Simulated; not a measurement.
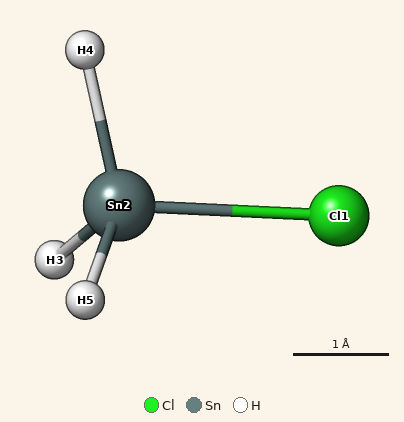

*The structure as given in the input (ball-and-stick view, seen at a tilt; atoms are numbered from 1 in the order of the input). Sticks mark near contacts.*

Bond lengths as drawn: Cl–Sn 2.33 Å and H–Sn 1.70 Å.

Single-point calculation of SnH$_{3}$Cl

SnH$_{3}$Cl, computed with RHF-CCSD(T), frozen core/def2-SVP.

The geometry comes from this level: PBE0-D4/def2-TZVP.

Output
```
Functional definition: HF
  name "HF"
  cite "Fock, Z. Phys. 61, 126 (1930) doi:10.1007/BF01340294"
  parent pbe
  exchange = exact_x
  correlation = 0
653 factors; integrals over basis functions are off by at most 4.2e-4 eV
mean field evaluation 1: about -18352.3521 eV, gradient 1.4e1 eV
mean field evaluation 2: about -18352.3611 eV, gradient 1.4e1 eV
mean field evaluation 4: about -18353.1428 eV, gradient 1.1e0 eV
mean field evaluation 8: about -18353.1489 eV, gradient 3.5e-4 eV
mean field evaluation 16: about -18353.1489 eV, gradient 2.0e-6 eV
mean field -18353.14885383 eV, -674.4657801670 hartree, gradient 2.0e-6 eV, S^2 0.000000; 0 other end points of the search recorded, 0 dependent functions left out
9 core orbitals not correlated: weight in the atoms' cores, before any rotation towards them, 1.000 or more for the frozen orbitals, at most 0.000 for the correlated occupied ones
reference -18353.14885383 eV, -674.4657801670 hartree; 12, 12 occupied and 38, 38 virtual orbitals, 653 factors
second order -6.80813986 eV of doubles, -0.00000000 eV of singles
cycle   1  -7.47062754 eV  change   -6.6e-1 eV  update   6.4e-2
cycle   2  -7.72188475 eV  change   -2.5e-1 eV  update   2.1e-2
cycle   3  -7.74493645 eV  change   -2.3e-2 eV  update   6.6e-3
cycle   4  -7.74281066 eV  change    2.1e-3 eV  update   1.8e-3
cycle   5  -7.74231214 eV  change    5.0e-4 eV  update   5.1e-4
cycle   6  -7.74222811 eV  change    8.4e-5 eV  update   1.5e-4
cycle   7  -7.74222420 eV  change    3.9e-6 eV  update   4.3e-5
cycle   8  -7.74223633 eV  change   -1.2e-5 eV  update   1.3e-5
```

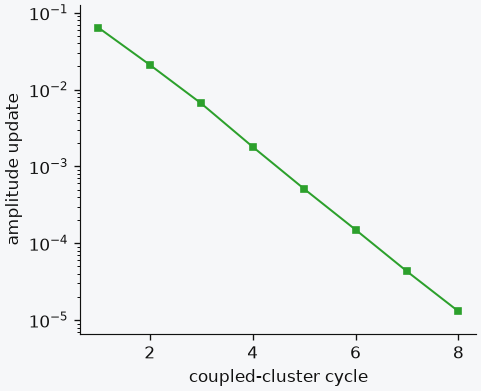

*Convergence of the coupled-cluster equations: amplitude update against the coupled-cluster cycle.*

The residual falls at every step.

```
perturbative correction -0.16094846 eV, -0.0059147468 hartree
Total energy: -18361.05203862 eV, -674.7562168510 hartree
```

The run was set up as follows.

The input
```yaml
crystal:
  periodic: [false, false, false]
  atoms:
    - {symbol: Cl, position_ang: [-1.839361, 0.332408, 1.029866]}
    - {symbol: Sn, position_ang: [0.168907, -0.044531, -0.097513]}
    - {symbol: H, position_ang: [-0.120467, 0.362884, -1.722403]}
    - {symbol: H, position_ang: [0.522669, -1.694171, 0.111123]}
    - {symbol: H, position_ang: [1.318153, 0.969910, 0.637428]}
basis:
  gaussian: {orbitals: def2-SVP}
correlation: {method: ccsd_t}
```

Summary

| quantity | value |
| --- | --- |
| outcome | converged |
| total energy | −18361.0520 eV |
| mean-field energy | −18353.1489 eV |
| CCSD correlation | −7.7422 eV |
| (T) correction | −0.1609 eV |
| T1 diagnostic | 0.008 |
| SCF solution under orbital rotations | stable |
| hardware | 2 CPU threads, shared host |
| wall time | 0.65 s (CPU time 1.1 s) |
| peak memory | 0.14 GiB |
